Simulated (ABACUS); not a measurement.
Band-structure run of SnO (part 1 of 2)

- system: SnO (P4/nmm, 4 atoms in the cell)
- method: Kohn-Sham DFT of a periodic cell, r2SCAN, SG15 ONCV 1.2 PBE, no spin polarisation (ABACUS 3.10.1)

The structure derives from a Materials Project entry. It belongs to a series of runs on one base structure; here: bands on the converged density.

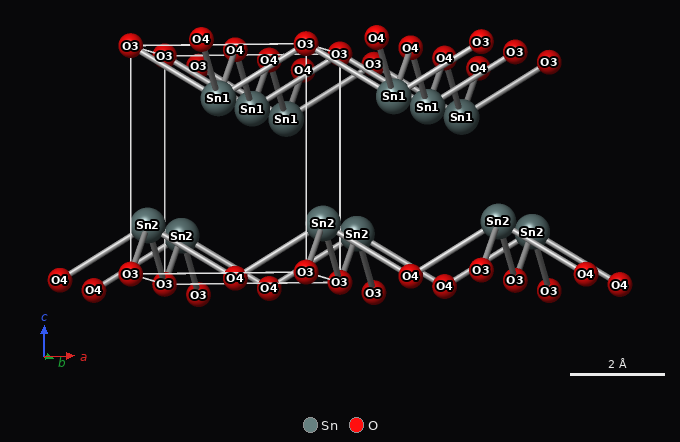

Fig. 1: The input geometry (ball-and-stick view of the cell of the calculation, repeated 2 × 2 × 1, seen at an oblique angle; bonded neighbours outside the cell are drawn too; atoms are numbered from 1 in the order of the input). An atom can appear more than once, as a periodic image. Near neighbours in the periodic cell (some may lie outside the picture): Sn has 4 O at 2.23 Å; O has 4 Sn at 2.23 Å.

Results in brief

- outcome: converged
- space group (tolerance 0.01 Å): P4/nmm (129)
- electrons treated: 40
- gap on the band path: 0.53 eV
- hardware: 4 threads of Intel Xeon (Granite Rapids), 64 GiB of memory available, shared host

Points of doubt noted for this run: home made orbitals.

Input
```
INPUT_PARAMETERS
suffix              SnO
calculation         nscf
basis_type          lcao
pseudo_dir          ./
orbital_dir         ./
symmetry            -1
dft_functional      MGGA_X_R2SCAN+MGGA_C_R2SCAN
ecutwfc             100.0
pseudo_rcut         7
nspin               1
nbands              30
ks_solver           scalapack_gvx
smearing_method     fd
smearing_sigma      0.00367493
scf_thr             1e-07
scf_nmax            100
mixing_type         broyden
mixing_beta         0.7
mixing_tau          1
init_chg            file
out_band            1
```

File STRU
```
ATOMIC_SPECIES
Sn 118.7100 Sn_ONCV_PBE-1.2.upf
O 15.9990 O_ONCV_PBE-1.2.upf

NUMERICAL_ORBITAL
Sn_confined-atom_8au_2s2p2d.orb
O_confined-atom_6au_2s2p1d.orb

LATTICE_CONSTANT
1.8897261246

LATTICE_VECTORS
3.8136952200 0.0000000000 0.0000000000
0.0000000000 3.8136952200 0.0000000000
0.0000000000 0.0000000000 4.8869133000

ATOMIC_POSITIONS
Cartesian

Sn
0.0
2
1.9068476100 0.0000000000 3.7366616531 1 1 1
0.0000000000 1.9068476100 1.1502516469 1 1 1

O
0.0
2
0.0000000000 0.0000000000 0.0000000000 1 1 1
1.9068476100 1.9068476100 0.0000000000 1 1 1
```

File KPT
```
K_POINTS
12
Line
0.00000000 0.00000000 0.00000000 10 // G
0.00000000 0.50000000 0.00000000 10 // X
0.50000000 0.50000000 0.00000000 10 // M
0.00000000 0.00000000 0.00000000 10 // G
0.00000000 0.00000000 0.50000000 10 // Z
0.00000000 0.50000000 0.50000000 10 // R
0.50000000 0.50000000 0.50000000 10 // A
0.00000000 0.00000000 0.50000000 1 // Z
0.00000000 0.50000000 0.00000000 10 // X
0.00000000 0.50000000 0.50000000 1 // R
0.50000000 0.50000000 0.00000000 10 // M
0.50000000 0.50000000 0.50000000 1 // A
```

Run as:
```bash
OMP_NUM_THREADS=1 mpirun -np 4 abacus > log
```

The program's output
```
ABACUS v3.10.1

               Atomic-orbital Based Ab-initio Computation at UStc

 ------------------------------------------------------------------------------------

 READING GENERAL INFORMATION
                           global_out_dir = OUT.SnO/
                           global_in_card = INPUT
                               pseudo_dir = ./
                              orbital_dir = ./
                                    DSIZE = 4
                                    GSIZE = 1

 READING UNITCELL INFORMATION
                                    ntype = 2
                  lattice constant (Bohr) = 1.88973
              lattice constant (Angstrom) = 1

 READING ATOM TYPE 1
                               atom label = Sn
                      L=0, number of zeta = 2
                      L=1, number of zeta = 2
                      L=2, number of zeta = 2
             number of atom for this type = 2

 READING ATOM TYPE 2
                               atom label = O
                      L=0, number of zeta = 2
                      L=1, number of zeta = 2
                      L=2, number of zeta = 1
             number of atom for this type = 2

                        TOTAL ATOM NUMBER = 4
CARTESIAN COORDINATES ( UNIT =       1.889726124600 Bohr ).
    atom                   x                   y                   z     mag                  vx                  vy                  vz
tauc_Sn1            1.9068476100        0.0000000000        3.7366616531  0.0000        0.0000000000        0.0000000000        0.0000000000
tauc_Sn2            0.0000000000        1.9068476100        1.1502516469  0.0000        0.0000000000        0.0000000000        0.0000000000
tauc_O1            0.0000000000        0.0000000000        0.0000000000  0.0000        0.0000000000        0.0000000000        0.0000000000
tauc_O2            1.9068476100        1.9068476100        0.0000000000  0.0000        0.0000000000        0.0000000000        0.0000000000

                          Volume (Bohr^3) = 479.649
                             Volume (A^3) = 71.0765

 Lattice vectors: (Cartesian coordinate: in unit of a_0)
              +3.8137                  +0                  +0
                   +0             +3.8137                  +0
                   +0                  +0            +4.88691
 Reciprocal vectors: (Cartesian coordinate: in unit of 2 pi/a_0)
            +0.262213                  -0                  +0
                   -0           +0.262213                  -0
                   +0                  -0           +0.204628
 The esolver type has been set to : ksdft_lcao

                PAO radial cut off (Bohr) = 7

 Read in pseudopotential file is Sn_ONCV_PBE-1.2.upf
                     pseudopotential type = NC
          exchange-correlation functional = PBE
                 nonlocal core correction = 0
                        valence electrons = 14
                                     lmax = 2
                           number of zeta = 0
                     number of projectors = 6
                           L of projector = 0
                           L of projector = 0
                           L of projector = 1
                           L of projector = 1
                           L of projector = 2
                           L of projector = 2
 XC functional updated to : MGGA_X_R2SCAN+MGGA_C_R2SCAN
          exchange-correlation functional = MGGA_X_R2SCAN+MGGA_C_R2SCAN
                PAO radial cut off (Bohr) = 7

 Read in pseudopotential file is O_ONCV_PBE-1.2.upf
                     pseudopotential type = NC
          exchange-correlation functional = PBE
                 nonlocal core correction = 0
                        valence electrons = 6
                                     lmax = 1
                           number of zeta = 0
                     number of projectors = 4
                           L of projector = 0
                           L of projector = 0
                           L of projector = 1
                           L of projector = 1
 XC functional updated to : MGGA_X_R2SCAN+MGGA_C_R2SCAN
          exchange-correlation functional = MGGA_X_R2SCAN+MGGA_C_R2SCAN
     initial pseudo atomic orbital number = 0

 SETUP THE ELECTRONS NUMBER
            electron number of element Sn = 14
      total electron number of element Sn = 28
             electron number of element O = 6
       total electron number of element O = 12
            AUTOSET number of electrons:  = 40
                           occupied bands = 20
                                   NLOCAL = 62
                                   NBANDS = 30
                                   NBANDS = 30
                                   NLOCAL = 62

%%%%%%%%%%%%%%%%%%%%%%%%%%%%%%%%%%%%%%%%%%%%%%%%%%%%%%%%%%%%%%%%%%%%%%%%%%%%%%%%%%%%%%%%%%%%%%%%%%%%%%%%%%
 Warning: the number of valence electrons in pseudopotential > 4 for Sn: [Kr] 4d10 5s2 5p2
 Pseudopotentials with additional electrons can yield (more) accurate outcomes, but may be less efficient.
 If you're confident that your chosen pseudopotential is appropriate, you can safely ignore this warning.
%%%%%%%%%%%%%%%%%%%%%%%%%%%%%%%%%%%%%%%%%%%%%%%%%%%%%%%%%%%%%%%%%%%%%%%%%%%%%%%%%%%%%%%%%%%%%%%%%%%%%%%%%%

 SETUP THE PLANE WAVE BASIS
 energy cutoff for charge/potential (unit:Ry) = 400
            fft grid for charge/potential = [ 45, 45, 60 ]
                        fft grid division = [ 5, 5, 3 ]
        big fft grid for charge/potential = [ 9, 9, 20 ]
                                     nbxx = 405
                                     nrxx = 30375

 SETUP PLANE WAVES FOR CHARGE/POTENTIAL
                    number of plane waves = 64795
                         number of sticks = 1649

 PARALLEL PW FOR CHARGE/POTENTIAL
     PROC   COLUMNS(POT)             PW
        1            412          16198
        2            412          16198
        3            413          16201
        4            412          16198
 --------------- sum -------------------
        4           1649          64795
                            number of |g| = 3433
                                  max |g| = 36.1673
                                  min |g| = 0.0687556

----------- Double Check Mixing Parameters Begin ------------
mixing_type: broyden
mixing_beta: 0.7
mixing_gg0: 1
mixing_gg0_min: 0.1
mixing_ndim: 8
----------- Double Check Mixing Parameters End ------------

 SETUP K-POINTS
                                    nspin = 1
                                   nkstot = 93
K-POINTS DIRECT COORDINATES
 KPOINTS    DIRECT_X    DIRECT_Y    DIRECT_Z  WEIGHT
       1  0.00000000  0.00000000  0.00000000  1.0000
       2  0.00000000  0.05000000  0.00000000  1.0000
       3  0.00000000  0.10000000  0.00000000  1.0000
       4  0.00000000  0.15000000  0.00000000  1.0000
       5  0.00000000  0.20000000  0.00000000  1.0000
       6  0.00000000  0.25000000  0.00000000  1.0000
       7  0.00000000  0.30000000  0.00000000  1.0000
       8  0.00000000  0.35000000  0.00000000  1.0000
       9  0.00000000  0.40000000  0.00000000  1.0000
      10  0.00000000  0.45000000  0.00000000  1.0000
      11  0.00000000  0.50000000  0.00000000  1.0000
      12  0.05000000  0.50000000  0.00000000  1.0000
      13  0.10000000  0.50000000  0.00000000  1.0000
      14  0.15000000  0.50000000  0.00000000  1.0000
      15  0.20000000  0.50000000  0.00000000  1.0000
      16  0.25000000  0.50000000  0.00000000  1.0000
      17  0.30000000  0.50000000  0.00000000  1.0000
      18  0.35000000  0.50000000  0.00000000  1.0000
      19  0.40000000  0.50000000  0.00000000  1.0000
      20  0.45000000  0.50000000  0.00000000  1.0000
      21  0.50000000  0.50000000  0.00000000  1.0000
      22  0.45000000  0.45000000  0.00000000  1.0000
      23  0.40000000  0.40000000  0.00000000  1.0000
      24  0.35000000  0.35000000  0.00000000  1.0000
      25  0.30000000  0.30000000  0.00000000  1.0000
      26  0.25000000  0.25000000  0.00000000  1.0000
      27  0.20000000  0.20000000  0.00000000  1.0000
      28  0.15000000  0.15000000  0.00000000  1.0000
      29  0.10000000  0.10000000  0.00000000  1.0000
      30  0.05000000  0.05000000  0.00000000  1.0000
[... 63 further k points ...]

           k-point number in this process = 93
       minimum distributed K point number = 93

[... K-POINTS CARTESIAN COORDINATES: 93 rows ...]

[... K-POINTS DIRECT COORDINATES: 93 rows ...]

 SETUP PLANE WAVES FOR WAVE FUNCTIONS
     energy cutoff for wavefunc (unit:Ry) = 100
              fft grid for wave functions = [ 45, 45, 60 ]
                    number of plane waves = 9935
                         number of sticks = 481

 PARALLEL PW FOR WAVE FUNCTIONS
     PROC   COLUMNS(POT)             PW
        1            120           2484
        2            121           2485
        3            120           2482
        4            120           2484
 --------------- sum -------------------
        4            481           9935

 SET NONLOCAL PSEUDOPOTENTIAL PROJECTORS
 SET NONLOCAL PSEUDOPOTENTIAL PROJECTORS
 max number of nonlocal projetors among all species is 6

 -------------------------------------------
 NONSELF-CONSISTENT
 -------------------------------------------

 SETUP SEARCHING RADIUS FOR PROGRAM TO SEARCH ADJACENT ATOMS
                  longest orb rcut (Bohr) = 8
   longest nonlocal projector rcut (Bohr) = 3.44
                     search radius (Bohr) = 22.9
              searching radius is (Bohr)) = 22.9
         searching radius unit is (Bohr)) = 1.89
                         PeriodicBoundary = 1
                        Radius(unit:lat0) = 12.1
                                   glayer = [ 5, 5, 4 ]
                             glayer_minus = [ 4, 4, 3 ]

Find the coordinate range of the input atom(unit:lat0).
                                  min_tau = [ -15.3, -15.3, -14.7 ]
                                  max_tau = [ 17.2, 17.2, 18.4 ]
                                BoxNumber = [ 9, 9, 7 ]
```
